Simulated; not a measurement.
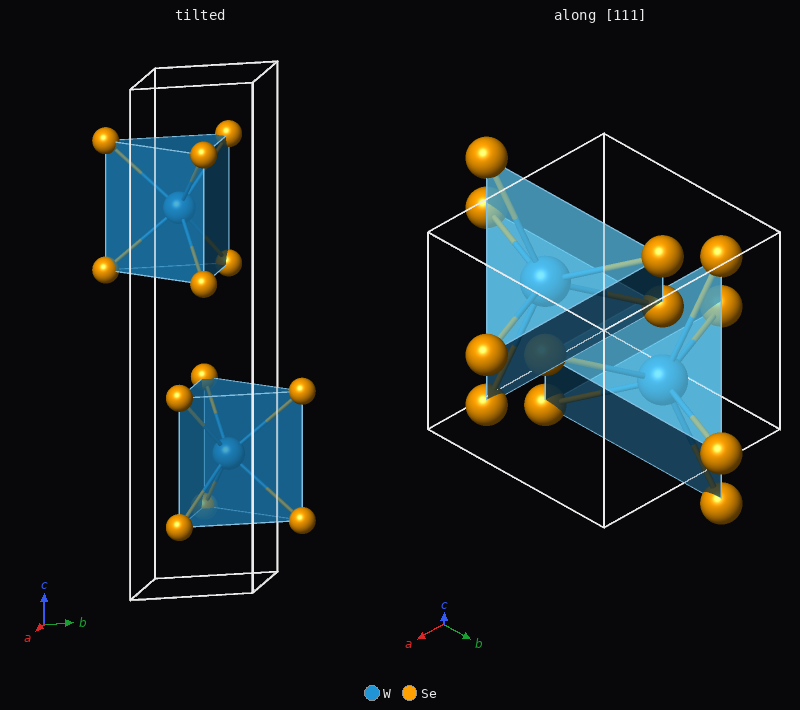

Polyhedral drawing of the structure, looking slightly off an axis and along [111]. Thin lines show the conventional unit cell, with boundary atoms drawn in all their periodic places. A few atoms beyond the faces are included.

Notes on the structure:

- The stoichiometry is WSe$_{2}$.
- The atoms follow space group P6_3/mmc (No. 194); the Bravais lattice is primitive hexagonal.
- Its structure type: 2H molybdenite (MoS₂) type.
- There are 6 atoms in the cell: 2 W, 4 Se.
- The polyhedra are WSe6 trigonal prisms; they share edges.
- W is linked to six Se in a trigonal prismatic arrangement. Se bonds to three W in a trigonal pyramidal arrangement. Not all metal-metal contacts are counted.
- The bonds build WSe2 layers parallel to (001).

Its origin is a structure listed in the Materials Project. Earlier steps of the study may have refined or changed the cell and positions. An electronic-structure calculation with the program was run on it.
